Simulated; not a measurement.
**AlN: optics and band edges**

Aim: levels on a fine mesh, and what follows from them: optical spectra of independent particles, band edges or the Fermi surface. Runs: cell and atoms relaxed (PAW); reference run (PAW); unstrained (PAW); all lengths changed by -0.5 % (PAW); all lengths changed by +0.5 % (PAW); z strained by -0.5 %, x and y held (PAW); z strained by +0.5 %, x and y held (PAW); equal xy, yz and zx engineering shears of -0.5 % (PAW); equal xy, yz and zx engineering shears of +0.5 % (PAW); atom 1 moved by (0.010, 0.010, 0.010) Å (PAW); atom 1 moved by (-0.010, -0.010, -0.010) Å (PAW).

Program: an electronic-structure code. Level of theory: DFT r²SCAN, frozen-core PAW, scalar-relativistic unless said. These are calculated values, not measurements.

## 1. Starting point

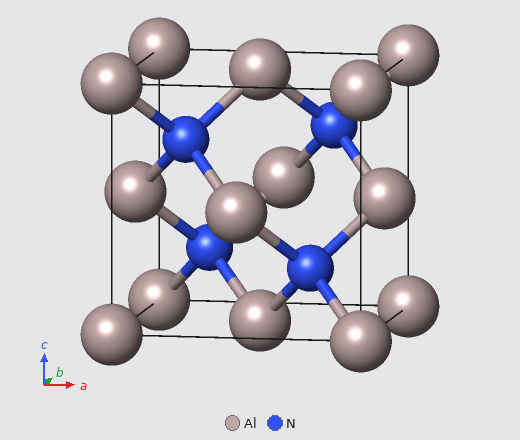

Start, viewed slightly off an axis; aluminium light grey, nitrogen blue. Atoms on the faces are drawn again on the opposite ones. The cell drawn here is the conventional one.

As a file:

```cif
data_structure
_symmetry_space_group_name_H-M 'F-43m'
_symmetry_Int_Tables_number 216
_cell_length_a 4.3680
_cell_length_b 4.3680
_cell_length_c 4.3680
_cell_angle_alpha 90.000
_cell_angle_beta 90.000
_cell_angle_gamma 90.000
_cell_volume 83.34
loop_
_atom_site_label
_atom_site_type_symbol
_atom_site_symmetry_multiplicity
_atom_site_Wyckoff_symbol
_atom_site_fract_x
_atom_site_fract_y
_atom_site_fract_z
_atom_site_occupancy
Al1 Al 4 a 0.00000 0.00000 0.00000 1
N1 N 4 d 0.25000 0.25000 0.75000 1
```

Cartesian axes are those of the input's lattice vectors. The structure goes back to a database entry.

## 2. Cell and atoms relaxed, PAW

File input.yaml:

```yaml
crystal:
  lattice:
    - [0.0, 2.1839935596, 2.1839935596]
    - [2.1839935596, 0.0, 2.1839935596]
    - [2.1839935596, 2.1839935596, 0.0]
  atoms:
    - { symbol: Al, position: [0.0, 0.0, 0.0] }
    - { symbol: "N", position: [0.25, 0.25, 0.25] }
kpoints:
  mp_grid: { grid: [16, 16, 16] }
scf:
  occupations: { method: fermi_dirac, width: 0.08 }
hamiltonian:
  xc: r2scan
  pseudopotentials: { kind: paw }
relax:
  f_tol: 0.002
  max_steps: 80
  cell: {}
output:
  forces: true
  stress: true
```

The run is started by

```
$ dft run input.yaml --threads 1 --pin off --max-ram 3072MiB --backend cpu --events-out ev --progress --plain --runs-dir out
```

The log of the run:

```text
Engine: dft
Pseudopotentials: kind: paw
Pseudopotential: Al, paw, valence charge 3, recommended cutoff 500 eV (meta_gga), Al.paw
Pseudopotential: N, paw, valence charge 5, recommended cutoff 500 eV (meta_gga), N.paw
Functional definition: r2SCAN
  parameter k0 = 0.174
  parameter k1 = 0.065
  parameter a1 = 4.9479
  exchange = r2scan_x(k0 = k0, k1 = k1, a1 = a1)
  correlation = r2scan_c
Crystal: 2 atoms, lattice volume = 20.835 Å³
Basis set: ecut = 500 eV, 531 PW (Γ), exchange–correlation on 96×96×96 points (64 copies of the dense FFT grid, shifted against one another)
Bands: 8, of which v1, the nominal top of the filled ones, is band 4 counted from 1 (3 counted from 0)
Symmetry: 24 space group operations
Space group: F-43m (ITA 216), of the structure as read, at distance tolerance 2.8e-5 Å
k-points: 145 of 4096 (time reversal used)
Non-local potential: Al, projectors of the file, l = 0: 2, l = 1: 2, l = 2: 1
Non-local potential: N, projectors of the file, l = 0: 2, l = 1: 2, l = 2: 1
PAW form: soft (Blöchl's): semilocal exchange-correlation on the pseudo side does not see the compensation charge
PAW frozen core: Al, regenerated for the run's functional (the file was generated under x = pbe(κ = 0.804, μ = 0.2195149727645171), c = pbe(β = 0.06672455060314922))
PAW frozen core: N, regenerated for the run's functional (the file was generated under x = pbe(κ = 0.804, μ = 0.2195149727645171), c = pbe(β = 0.06672455060314922))
PAW one-centre angular grid: Al, 302 points (default); XC on 160 Gauss nodes
PAW one-centre angular grid: N, 302 points (default); XC on 160 Gauss nodes
Initial density: superposition of atomic densities (neutral atoms: chi_scale 0, normalization atom), corrected by the library's trained network
Initial wavefunctions: pseudopotential atomic-orbital guess
Functional: x = r2scan, c = r2scan; τ floored in thin density (d = 2e-4 eV/Å³)
SCF iter   1: F=—  HF=-928.366721 eV  |F-HF|=—  |Δ(HF+E_count)|=         —  Δρ=6.94e-3  dr2=1.09e-2  dr2_τ=1.56e-1  ethr=1.77e-3  ⟨swp⟩=4.7  Hψ=8526  notcnv=0
preconditioner: auto → none  [insulator: Δε(μ)=3.972 eV  Ē_g=16.573 eV  σ=0.080 eV  W_gap=1.00  n_scr=0 (ndim 8)  ℏωp=23.0 eV  f_vac=0.000  D(μ)=0.00/eV (n_scr^D=0)  ε∞_Penn≈2.9]
SCF iter   2: F=—  HF=-928.437406 eV  |F-HF|=—  |Δ(HF+E_count)|=   7.07e-2  Δρ=4.60e-3  dr2=1.93e-3  dr2_τ=2.04e-4  ethr=1.36e-4  ⟨swp⟩=2.1  Hψ=3488  notcnv=0
SCF iter   3: F=—  HF=-928.437208 eV  |F-HF|=—  |Δ(HF+E_count)|=   1.98e-4  Δρ=1.06e-3  dr2=1.54e-4  dr2_τ=3.64e-5  ethr=2.41e-5  ⟨swp⟩=1.0  Hψ=1160  notcnv=0
SCF iter   4: F=—  HF=-928.437184 eV  |F-HF|=—  |Δ(HF+E_count)|=   2.38e-5  Δρ=2.14e-4  dr2=1.04e-5  dr2_τ=5.72e-7  ethr=1.93e-6  ⟨swp⟩=2.2  Hψ=1758  notcnv=0
SCF iter   5: F=—  HF=-928.437182 eV  |F-HF|=—  |Δ(HF+E_count)|=   2.01e-6  Δρ=4.57e-5  dr2=5.00e-7  dr2_τ=4.08e-8  ethr=1.30e-7  ⟨swp⟩=2.6  Hψ=1695  notcnv=0
SCF iter   6: F=-928.437182 eV  HF=-928.437182 eV  |F-HF|=2.58e-8  |Δ(HF+E_count)|=   2.45e-8  Δρ=1.57e-5  dr2=6.06e-8  dr2_τ=1.06e-9  ethr=1.25e-9  ⟨swp⟩=4.0  Hψ=3477  notcnv=0
SCF 1 converged in 6 iterations: F = -928.437182 eV  dr2 = 6.06e-8
relax step   1: F+E_penalty+E_count = -928.43718214 eV  Δ(F+E_penalty+E_count) = +0.000e0 eV  max|allowed force component| = 2.128e-16 eV/Å  Δτ_max = 0.0000 Å  P = +0.260 GPa  Ω = 20.835 Å³  (6 SCF iters, dr2 threshold 1.00e-7 eV, accepted)
Crystal: 2 atoms, lattice volume = 20.848 Å³
Initial density: handed on by an earlier stage of this run
Initial wavefunctions: those handed on with the density
iter 1 solved again at ethr=4.44e-8 eV; its pass at ethr=3.10e-3 eV (dr2=3.55e-6 eV) is discarded
SCF iter   1: F=—  HF=-928.437195 eV  |F-HF|=—  |Δ(HF+E_count)|=         —  Δρ=1.24e-4  dr2=3.54e-6  dr2_τ=2.12e-6  ethr=4.44e-8  ⟨swp⟩=1.0  Hψ=8475  notcnv=0
automatic band count: iteration 1 solves 7 bands in place of 8: the levels show a gap, and the empty bands left out lie too high to hold charge; the band table lists the bands solved (type scf.n_extra_bands for more)
preconditioner: auto → none  [insulator: Δε(μ)=3.940 eV  Ē_g=15.562 eV  σ=0.080 eV  W_gap=1.00  n_scr=0 (ndim 8)  ℏωp=23.0 eV  f_vac=0.000  D(μ)=0.00/eV (n_scr^D=0)  ε∞_Penn≈3.2]
SCF iter   2: F=—  HF=-928.437195 eV  |F-HF|=—  |Δ(HF+E_count)|=   9.40e-9  Δρ=4.07e-5  dr2=1.96e-7  dr2_τ=1.52e-7  ethr=4.43e-8  ⟨swp⟩=2.0  Hψ=1555  notcnv=0
SCF iter   3: F=-928.437195 eV  HF=-928.437195 eV  |F-HF|=6.14e-9  |Δ(HF+E_count)|=   3.66e-8  Δρ=1.14e-5  dr2=2.24e-8  dr2_τ=1.28e-9  ethr=2.11e-9  ⟨swp⟩=4.0  Hψ=3141  notcnv=0
SCF 2 converged in 3 iterations: F = -928.437195 eV  dr2 = 2.24e-8
relax step   2: F+E_penalty+E_count = -928.43719483 eV  Δ(F+E_penalty+E_count) = -1.269e-5 eV  max|allowed force component| = 7.401e-17 eV/Å  Δτ_max = 0.0000 Å  P = +0.128 GPa  Ω = 20.848 Å³  energy of the carried Pulay correction = -3.287e-6 eV  (3 SCF iters, dr2 threshold 1.69e-7 eV, accepted)
Crystal: 2 atoms, lattice volume = 20.860 Å³
iter 1 solved again at ethr=5.72e-8 eV; its pass at ethr=3.10e-3 eV (dr2=4.57e-6 eV) is discarded
SCF iter   1: F=—  HF=-928.437197 eV  |F-HF|=—  |Δ(HF+E_count)|=         —  Δρ=1.34e-4  dr2=4.56e-6  dr2_τ=2.12e-6  ethr=5.72e-8  ⟨swp⟩=1.0  Hψ=8472  notcnv=0
automatic band count: iteration 1 solves 7 bands in place of 8: the levels show a gap, and the empty bands left out lie too high to hold charge; the band table lists the bands solved (type scf.n_extra_bands for more)
preconditioner: auto → none  [insulator: Δε(μ)=3.939 eV  Ē_g=15.556 eV  σ=0.080 eV  W_gap=1.00  n_scr=0 (ndim 8)  ℏωp=23.0 eV  f_vac=0.000  D(μ)=0.00/eV (n_scr^D=0)  ε∞_Penn≈3.2]
SCF iter   2: F=—  HF=-928.437197 eV  |F-HF|=—  |Δ(HF+E_count)|=   1.04e-8  Δρ=5.26e-5  dr2=3.00e-7  dr2_τ=1.93e-7  ethr=5.70e-8  ⟨swp⟩=2.0  Hψ=1545  notcnv=0
SCF iter   3: F=—  HF=-928.437197 eV  |F-HF|=—  |Δ(HF+E_count)|=   3.95e-8  Δρ=1.67e-5  dr2=4.43e-8  dr2_τ=2.96e-9  ethr=5.11e-10  ⟨swp⟩=4.3  Hψ=3246  notcnv=0
SCF iter   4: F=-928.437197 eV  HF=-928.437197 eV  |F-HF|=4.55e-10  |Δ(HF+E_count)|=   1.42e-9  Δρ=3.48e-6  dr2=1.28e-9  dr2_τ=1.55e-10  ethr=5.11e-10  ⟨swp⟩=3.9  Hψ=2839  notcnv=0
SCF 3 converged in 4 iterations: F = -928.437197 eV  dr2 = 1.28e-9
relax step   3: F+E_penalty+E_count = -928.43719667 eV  Δ(F+E_penalty+E_count) = -1.842e-6 eV  max|allowed force component| = 1.480e-16 eV/Å  Δτ_max = 0.0000 Å  P = -0.002 GPa  Ω = 20.860 Å³  energy of the carried Pulay correction = -6.473e-6 eV  (4 SCF iters, dr2 threshold 4.09e-8 eV, accepted)
Initial wavefunctions: pseudopotential atomic-orbital guess (no wavefunctions were taken with the density)
iter 1 solved again at ethr=3.03e-8 eV; its pass at ethr=3.10e-3 eV (dr2=2.42e-6 eV) is discarded
SCF iter   1: F=—  HF=-928.437201 eV  |F-HF|=—  |Δ(HF+E_count)|=         —  Δρ=3.75e-6  dr2=1.26e-9  dr2_τ=3.22e-10  ethr=3.03e-8  ⟨swp⟩=3.0  Hψ=11858  notcnv=0
preconditioner: auto → none  [insulator: Δε(μ)=3.941 eV  Ē_g=16.503 eV  σ=0.080 eV  W_gap=1.00  n_scr=0 (ndim 8)  ℏωp=23.0 eV  f_vac=0.000  D(μ)=0.00/eV (n_scr^D=0)  ε∞_Penn≈2.9]
SCF iter   2: F=—  HF=-928.437201 eV  |F-HF|=—  |Δ(HF+E_count)|=   8.67e-8  Δρ=1.33e-6  dr2=2.13e-10  dr2_τ=2.88e-11  ethr=1.58e-11  ⟨swp⟩=2.2  Hψ=1581  notcnv=0
SCF iter   3: F=—  HF=-928.437201 eV  |F-HF|=—  |Δ(HF+E_count)|=  8.63e-11  Δρ=8.19e-7  dr2=7.62e-11  dr2_τ=2.43e-11  ethr=2.66e-12  ⟨swp⟩=2.0  Hψ=1701  notcnv=0
SCF iter   4: F=-928.437201 eV  HF=-928.437201 eV  |F-HF|=4.55e-13  |Δ(HF+E_count)|=  5.34e-12  Δρ=3.19e-8  dr2=9.39e-14  dr2_τ=8.14e-15  ethr=1.00e-12  ⟨swp⟩=3.7  Hψ=4675  notcnv=0
SCF 4 converged in 4 iterations: F = -928.437201 eV  dr2 = 9.39e-14
relax step   4: F+E_penalty+E_count = -928.43720129 eV  Δ(F+E_penalty+E_count) = -4.621e-6 eV  max|allowed force component| = 1.318e-16 eV/Å  Δτ_max = 0.0000 Å  P = -0.001 GPa  Ω = 20.860 Å³  stress off target by 1.45e-3 GPa  SCF on the basis re-selected at this cell (its energy is not comparable with the rows above)  (4 SCF iters)
basis re-selected at this cell: Δ(F+E_penalty+E_count) = -4.621e-6 eV, ΔP = +0.000 GPa vs the last step (what re-selecting the basis moved, of the pressure what is left beyond the Pulay correction that the steps carried, after the strain that the cell walked since its last selection, with what the two solves' SCF thresholds leave and, on support functions, any second-order correction that the steps lacked; it is no measure of the basis error at this ecutwfc). This SCF's stress stands 1.45e-3 GPa from its target on what of the cell is left free (relax.cell.stress_tol is 5.00e-2 GPa) and its largest allowed force component is 1.32e-16 eV/Å (relax.f_tol is 2.00e-3 eV/Å): within both
SCF converged after 4 iterations
Free energy (F): -928.437201 eV
Harris-Foulkes:  -928.437201 eV  (|F-HF|=4.55e-13)
Internal energy: -928.437201 eV  (E = F + TS)
E sigma→0 (E₀):  -928.437201 eV
Fermi energy:    8.787942 eV
--- Per-component energies (eV) ---
  E_band       = 11.404464
  E_kinetic    = 160.458058
  E_local      = -223.560741  (includes V_loc(G=0)·N_el)
  E_nonlocal   = 54.311193
  E_hartree    = 78.216944
  E_xc         = -98.825834
  E_vxc        = -119.110024  (∫ρ·V_xc dr)
  E_paw        = -602.466629  (= ΣΔE_a)
  E_vpaw       = -23.520525  (= ΣTr[D̂ρ^β])
  E_aug_tail   = 0.000016  (compensation charges beyond the density's cutoff)
  E_vtau       = 6.392596  (kinetic-family band-sum trace: ∫τ·v_τ [+ j·A + Jᵃ·Aᵃ] dr)
  E_ewald      = -296.480536
  E_core_change = -0.089673  (= ΣΔE_core)
  E_smearing   = -0.000000  (= −TS)
  E_closure    = -0.000000  (closes the sum)
  Σ components = -928.437201   (vs F -928.437201, Δ=0.00e0)
--- Forces (eV/Å), atoms counted from 1 ---
  atom   1  Al     0.00000000    -0.00000000    -0.00000000
  atom   2  N     -0.00000000     0.00000000     0.00000000
  max |Σ_I F_I| component: 9.71e-17 eV/Å
--- Stress (GPa, compression-positive) ---
       -0.001447      -0.000000      -0.000000
       -0.000000      -0.001447      -0.000000
       -0.000000       0.000000      -0.001447
  P = ⅓ Tr σ = -0.0014 GPa (-0.014 kbar)
--- Relaxed structure (3 steps of the walk, 3 accepted, 1 SCFs on fresh bases) ---
  F+E_penalty+E_count = -928.43720129 eV   max|allowed force component| = 1.318e-16 eV/Å   (the final SCF, on the basis selected at the relaxed cell)
  cell:  # Å, volume = 20.8605 Å³
    - [7.96151880139936e-34, 2.1848997670102874, 2.1848997670102874]
    - [2.1848997670102874, -4.649526980017223e-34, 2.1848997670102874]
    - [2.1848997670102874, 2.1848997670102874, 1.4649194594574824e-33]
  atoms:
    - { symbol: Al, position: [9.369535715509245e-35, -1.30438634470815e-34, 1.2860147060502938e-35] }
    - { symbol: N, position: [0.25, 0.25, 0.25] }
```

Wall time 18 s (1 thread of Intel Xeon Platinum 8259CL at 2.50GHz (Skylake/Cascade Lake), shared host); peak memory 0.46 GiB.

Relaxation path:

| step | energy from step 1 (eV/cell) | largest force component (eV/Å) | pressure (GPa) | volume (Å³) |
| --- | --- | --- | --- | --- |
| 1 | 0.0000 | 0.0000 | 0.26 | 20.83 |
| 2 | 0.0000 | 0.0000 | 0.13 | 20.85 |
| 3 | 0.0000 | 0.0000 | 0.00 | 20.86 |
| 4 | 0.0000 | 0.0000 | 0.00 | 20.86 |

Step 1 is the start. Step 4 repeats the geometry before on a plane-wave basis chosen anew for that cell, so the energy can jump there without any move; the table keeps such jumps.

| input's cell | before | after | change |
| --- | --- | --- | --- |
| a (Å) | 3.089 | 3.090 | +0.0 % |
| b (Å) | 3.089 | 3.090 | +0.0 % |
| c (Å) | 3.089 | 3.090 | +0.0 % |
| volume (Å³/atom) | 10.42 | 10.43 | +0.1 % |

(Part 1 of 3 ends here.)
